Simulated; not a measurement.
**BF2H2OP: one molecule under many settings**

How do the results and run time of BF2H2OP respond when the settings are drawn wide?

The runs use an electronic-structure code, Gaussian basis; the settings change from run to run.

## 1. The relaxed structure

An earlier PBE0-D4 in a triple-zeta def2 set relaxation fixed the geometry.

7 atoms, charge 0, spin multiplicity 1.

Atoms are counted from 1 here; the program's logs count them from 0.

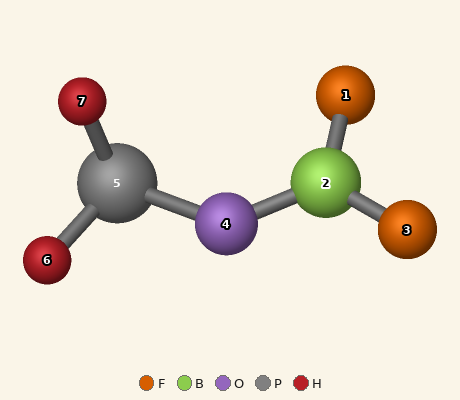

The structure; fluorine orange, boron green, oxygen purple, phosphorus grey, hydrogen red; atoms are numbered from 1 in the order of the file.

## 2. RPBE/def2-mTZVPP

Set apart from the defaults: charge +1, multiplicity 2, atoms shaken by 0.03 Å, high accuracy.

Contents of in.yaml:

```yaml
crystal:
  periodic: [false, false, false]
  atoms:
    - {symbol: F, position_ang: [1.096551, -1.717052, 0.034006]}
    - {symbol: B, position_ang: [0.079868, -1.086155, 0.701811]}
    - {symbol: F, position_ang: [-0.338576, -1.650975, 1.789526]}
    - {symbol: O, position_ang: [-0.463739, -0.008261, 0.289296]}
    - {symbol: P, position_ang: [-0.195358, 0.777500, -1.109352]}
    - {symbol: H, position_ang: [-1.097567, 1.883932, -0.891016]}
    - {symbol: H, position_ang: [0.944997, 1.644335, -0.788042]}
basis:
  gaussian: {orbitals: def2-mTZVPP}
total_charge: 1
magnetization: {spin_polarized: true, initial_magnetization: 1}
hamiltonian: {xc: {name: RPBE}}
accuracy: high
output: {forces: true}
```

The run is started by

```sh
> dft run in.yaml --threads 2 --pin off --events-out ev --progress --plain --max-ram 4352MiB
```

Output, shortened:

```text
Functional definition: RPBE
  name "RPBE"
  cite "Hammer, Hansen & Nørskov, Phys. Rev. B 59, 7413 (1999) doi:10.1103/PhysRevB.59.7413"
  cite "Perdew, Burke & Ernzerhof, Phys. Rev. Lett. 77, 3865 (1996) doi:10.1103/PhysRevLett.77.3865"
[...]
2520 factors; integrals over basis functions are off by at most 3.6e-9 eV
[...]
mean field -17474.33777067 eV, -642.1700685405 hartree, gradient 8.3e-8 eV, S^2 0.752326; 3 other end points of the search recorded, 0 dependent functions left out
[...]
reference -17474.33777467 eV, -642.1700686877 hartree; 24, 23 occupied and 104, 105 virtual orbitals, 2520 factors
Total energy: -17474.33777467 eV, -642.1700686877 hartree
Atom 0 at     1.096551    -1.717052     0.034006 Å, force    -0.843001     0.981248     0.048006 eV/Å
Atom 1 at     0.079868    -1.086155     0.701811 Å, force     4.114348    -6.614959     1.530335 eV/Å
Atom 2 at    -0.338576    -1.650975     1.789526 Å, force    -0.584908    -0.192092     1.144954 eV/Å
Atom 3 at    -0.463739    -0.008261     0.289296 Å, force    -2.691083     5.031531    -2.924243 eV/Å
Atom 4 at    -0.195358     0.777500    -1.109352 Å, force     0.319265     2.373453     1.582835 eV/Å
Atom 5 at    -1.097567     1.883932    -0.891016 Å, force    -0.624119    -0.599500    -0.716465 eV/Å
Atom 6 at     0.944997     1.644335    -0.788042 Å, force     0.309499    -0.979682    -0.665421 eV/Å
Dipole moment:    -0.205907     1.276900    -0.944817 e Å
```

It took 11 s on 2 threads of Arm Neoverse V2, shared host; peak memory 0.48 GiB.

Largest force 7.939 eV/Å, ⟨S²⟩ 0.752.

## 3. wB97X/6-31G

Options: multiplicity 3, restricted open-shell orbitals.

Contents of in.yaml:

```yaml
crystal:
  periodic: [false, false, false]
  atoms:
    - {symbol: F, position_ang: [1.079635, -1.681351, -0.017411]}
    - {symbol: B, position_ang: [0.106616, -1.109098, 0.676669]}
    - {symbol: F, position_ang: [-0.301094, -1.701836, 1.780770]}
    - {symbol: O, position_ang: [-0.460543, 0.050351, 0.299412]}
    - {symbol: P, position_ang: [-0.189552, 0.840628, -1.148272]}
    - {symbol: H, position_ang: [-1.098781, 1.899205, -0.886726]}
    - {symbol: H, position_ang: [0.925120, 1.634003, -0.750041]}
basis:
  gaussian: {orbitals: 6-31G}
magnetization: {spin_polarized: false, initial_magnetization: 2}
hamiltonian: {xc: {name: wB97X}}
output: {forces: true}
```

Same command.

Output, shortened:

```text
Functional definition: wB97X
  name "wB97X"
  cite "Chai & Head-Gordon, J. Chem. Phys. 128, 084106 (2008) doi:10.1063/1.2834918"
  cite "Becke, J. Chem. Phys. 107, 8554 (1997) doi:10.1063/1.475007"
[...]
  # The coefficients of nought are those of the uniform gas.
[...]
      + exact_x_lr(omega)
[...]
      + integral(e_c_pw_opposite_spin*poly(b97_u_opposite, 1, cos1, cos2, cos3, cos4))
555 factors; integrals over basis functions are off by at most 2.2e-4 eV
227 factors; integrals over basis functions are off by at most 3.3e-6 eV
[...]
mean field -17471.20632974 eV, -642.0549902090 hartree, gradient 2.4e-5 eV, S^2 2.000000; 2 other end points of the search recorded, 0 dependent functions left out
[...]
reference -17471.20631529 eV, -642.0549896778 hartree; 25, 23 occupied and 28, 30 virtual orbitals, 555 factors
Total energy: -17471.20631529 eV, -642.0549896778 hartree
Atom 0 at     1.079635    -1.681351    -0.017411 Å, force     1.447263    -0.955325    -1.065869 eV/Å
Atom 1 at     0.106616    -1.109098     0.676669 Å, force    -0.587877     0.662585     0.476313 eV/Å
Atom 2 at    -0.301094    -1.701836     1.780770 Å, force    -0.485237    -1.130227     1.733203 eV/Å
Atom 3 at    -0.460543     0.050351     0.299412 Å, force    -1.378819    -2.124525     4.570611 eV/Å
Atom 4 at    -0.189552     0.840628    -1.148272 Å, force     1.240773     4.857433    -5.219793 eV/Å
Atom 5 at    -1.098781     1.899205    -0.886726 Å, force    -1.180372    -0.540456    -0.201869 eV/Å
Atom 6 at     0.925120     1.634003    -0.750041 Å, force     0.944270    -0.769484    -0.292596 eV/Å
Dipole moment:     0.049629     0.372828    -0.295873 e Å
```

It took 6.5 s on 2 threads of Arm Neoverse V2, shared host.

Largest force 7.237 eV/Å, dipole 2.30 D.

## 4. PBE-QIDH/def2-TZVPP

Set apart from the defaults: charge +1, multiplicity 2, finite nuclei.

in.yaml, as its differences from that of step 3:

```diff
@@ -11,5 +11,6 @@
 basis:
-  gaussian: {orbitals: 6-31G}
-magnetization: {spin_polarized: false, initial_magnetization: 2}
-hamiltonian: {xc: {name: wB97X}}
+  gaussian: {orbitals: def2-TZVPP, nuclear_model: gaussian}
+total_charge: 1
+magnetization: {spin_polarized: true, initial_magnetization: 1}
+hamiltonian: {xc: {name: PBE-QIDH}}
 output: {forces: true}
```

The command is unchanged.

Output, shortened:

```text
Functional definition: PBE-QIDH
  name "PBE-QIDH"
  cite "Brémond, Sancho-García, Pérez-Jiménez & Adamo, J. Chem. Phys. 141, 031101 (2014) doi:10.1063/1.4890314"
  cite "Perdew, Burke & Ernzerhof, Phys. Rev. Lett. 77, 3865 (1996) doi:10.1103/PhysRevLett.77.3865"
[...]
1222 factors; integrals over basis functions are off by at most 9.1e-4 eV
[...]
mean field -17451.96322185 eV, -641.3478190375 hartree, gradient 7.8e-6 eV, S^2 0.758385; 0 other end points of the search recorded, 0 dependent functions left out
9 core orbitals not correlated: weight in the atoms' cores, before any rotation towards them, 1.000 or more for the frozen orbitals, at most 0.000 for the correlated occupied ones
reference -17451.96323268 eV, -641.3478194354 hartree; 15, 14 occupied and 170, 171 virtual orbitals, 1222 factors
second order -28.59089381 eV of doubles, -0.00000000 eV of singles
[...]
Total energy: -17461.49353062 eV, -641.6980514248 hartree
Atom 0 at     1.079635    -1.681351    -0.017411 Å, force    -0.805976     0.860909     0.061314 eV/Å
Atom 1 at     0.106616    -1.109098     0.676669 Å, force     1.396111    -3.557247     1.892256 eV/Å
Atom 2 at    -0.301094    -1.701836     1.780770 Å, force     0.196945     0.984033    -1.126732 eV/Å
Atom 3 at    -0.460543     0.050351     0.299412 Å, force    -0.472593     2.234925    -3.767096 eV/Å
Atom 4 at    -0.189552     0.840628    -1.148272 Å, force    -0.283742     0.848877     4.949261 eV/Å
Atom 5 at    -1.098781     1.899205    -0.886726 Å, force    -0.581922    -0.597715    -1.013377 eV/Å
Atom 6 at     0.925120     1.634003    -0.750041 Å, force     0.551177    -0.773782    -0.995627 eV/Å
Dipole moment:    -0.168465     1.336434    -1.100283 e Å
```

It took 25 s on 2 threads of Arm Neoverse V2, shared host; peak memory 0.98 GiB.

Largest force 5.030 eV/Å, ⟨S²⟩ 0.758.

## 5. revPBE/def2-TZVPD

This run has multiplicity 3, restricted open-shell orbitals, atoms shaken by 0.03 Å, density fitting with def2-universal-jkfit, a grid of angular degree 47.

Contents of in.yaml:

```yaml
crystal:
  periodic: [false, false, false]
  atoms:
    - {symbol: F, position_ang: [1.089153, -1.654216, 0.048693]}
    - {symbol: B, position_ang: [0.050455, -1.079905, 0.699194]}
    - {symbol: F, position_ang: [-0.297909, -1.702679, 1.766838]}
    - {symbol: O, position_ang: [-0.497563, 0.015402, 0.274218]}
    - {symbol: P, position_ang: [-0.238579, 0.875115, -1.069125]}
    - {symbol: H, position_ang: [-1.165586, 1.929176, -0.877807]}
    - {symbol: H, position_ang: [0.927614, 1.643172, -0.764811]}
basis:
  gaussian: {orbitals: def2-TZVPD, fitting: {mean_field: def2-universal-jkfit}, final_grid: {core_spheres: 20, valence_spheres: 16, degree: 47}}
magnetization: {spin_polarized: false, initial_magnetization: 2}
hamiltonian: {xc: {name: revPBE}}
output: {forces: true}
```

Same command.

Output, shortened:

```text
Functional definition: revPBE
  name "revPBE"
  cite "Zhang & Yang, Phys. Rev. Lett. 80, 890 (1998) doi:10.1103/PhysRevLett.80.890"
  cite "Perdew, Burke & Ernzerhof, Phys. Rev. Lett. 77, 3865 (1996) doi:10.1103/PhysRevLett.77.3865"
[...]
470 factors; integrals over basis functions are off by at most 1.6e0 eV
[...]
mean field -17477.74317923 eV, -642.2952149969 hartree, gradient 2.9e-5 eV, S^2 2.000000; 4 other end points of the search recorded, 0 dependent functions left out
[...]
reference -17477.74326964 eV, -642.2952183193 hartree; 25, 23 occupied and 193, 195 virtual orbitals, 470 factors
Total energy: -17477.74326964 eV, -642.2952183193 hartree
Atom 0 at     1.089153    -1.654216     0.048693 Å, force     0.181906     0.005982    -0.423989 eV/Å
Atom 1 at     0.050455    -1.079905     0.699194 Å, force     2.925803    -2.529473    -0.510052 eV/Å
Atom 2 at    -0.297909    -1.702679     1.766838 Å, force    -1.176550    -1.015632     2.360937 eV/Å
Atom 3 at    -0.497563     0.015402     0.274218 Å, force    -2.399355     1.727665     1.259877 eV/Å
Atom 4 at    -0.238579     0.875115    -1.069125 Å, force     0.791775     3.185769    -2.380434 eV/Å
Atom 5 at    -1.165586     1.929176    -0.877807 Å, force    -0.739960    -0.558212    -0.160713 eV/Å
Atom 6 at     0.927614     1.643172    -0.764811 Å, force     0.416380    -0.816098    -0.145627 eV/Å
Dipole moment:    -0.090445     0.265063    -0.084294 e Å
```

Run time: 13 s. Hardware: 2 threads of Arm Neoverse V2, shared host; peak memory 0.45 GiB.

Largest force 4.055 eV/Å, dipole 1.40 D.

## 6. B97/def2-TZVPP

Options: a point charge of 2.00 e beside it, high accuracy.

Contents of in.yaml:

```yaml
crystal:
  periodic: [false, false, false]
  atoms:
    - {symbol: F, position_ang: [1.079635, -1.681351, -0.017411]}
    - {symbol: B, position_ang: [0.106616, -1.109098, 0.676669]}
    - {symbol: F, position_ang: [-0.301094, -1.701836, 1.780770]}
    - {symbol: O, position_ang: [-0.460543, 0.050351, 0.299412]}
    - {symbol: P, position_ang: [-0.189552, 0.840628, -1.148272]}
    - {symbol: H, position_ang: [-1.098781, 1.899205, -0.886726]}
    - {symbol: H, position_ang: [0.925120, 1.634003, -0.750041]}
basis:
  gaussian: {orbitals: def2-TZVPP, point_charges: [{charge: 2.00, position_ang: [4.891, -0.483, 0.875]}]}
hamiltonian: {xc: {name: B97}}
accuracy: high
output: {forces: true}
```

Same command.

Output, shortened:

```text
Functional definition: B97
  name "B97"
  cite "Becke, J. Chem. Phys. 107, 8554 (1997) doi:10.1063/1.475007"
[...]
      + integral(e_c_pw_opposite_spin*poly(b97_u_opposite, cos0, cos1, cos2))
3344 factors; integrals over basis functions are off by at most 1.2e-8 eV
[...]
mean field -17483.22840435 eV, -642.4967933020 hartree, gradient 7.8e-8 eV, S^2 0.000000; 0 other end points of the search recorded, 0 dependent functions left out
[...]
reference -17483.22840687 eV, -642.4967933946 hartree; 24, 24 occupied and 170, 170 virtual orbitals, 3344 factors
Total energy: -17483.22840687 eV, -642.4967933946 hartree
Atom 0 at     1.079635    -1.681351    -0.017411 Å, force     1.285609    -0.307650    -0.326921 eV/Å
Atom 1 at     0.106616    -1.109098     0.676669 Å, force    -1.716823     0.440674     0.441299 eV/Å
Atom 2 at    -0.301094    -1.701836     1.780770 Å, force     0.304260    -0.079202     0.047567 eV/Å
Atom 3 at    -0.460543     0.050351     0.299412 Å, force     0.369793    -0.242866     0.352211 eV/Å
Atom 4 at    -0.189552     0.840628    -1.148272 Å, force    -0.346315     0.228970    -0.532522 eV/Å
Atom 5 at    -1.098781     1.899205    -0.886726 Å, force     0.100207    -0.053608    -0.073230 eV/Å
Atom 6 at     0.925120     1.634003    -0.750041 Å, force     0.141744     0.124029     0.150585 eV/Å
Dipole moment:    -0.370215     0.391904    -0.241391 e Å
```

Wall time 32 s (2 threads of Arm Neoverse V2, shared host); peak memory 1.1 GiB.

Largest force 1.827 eV/Å, dipole 2.84 D.

(Part 1 of 2 ends here.)
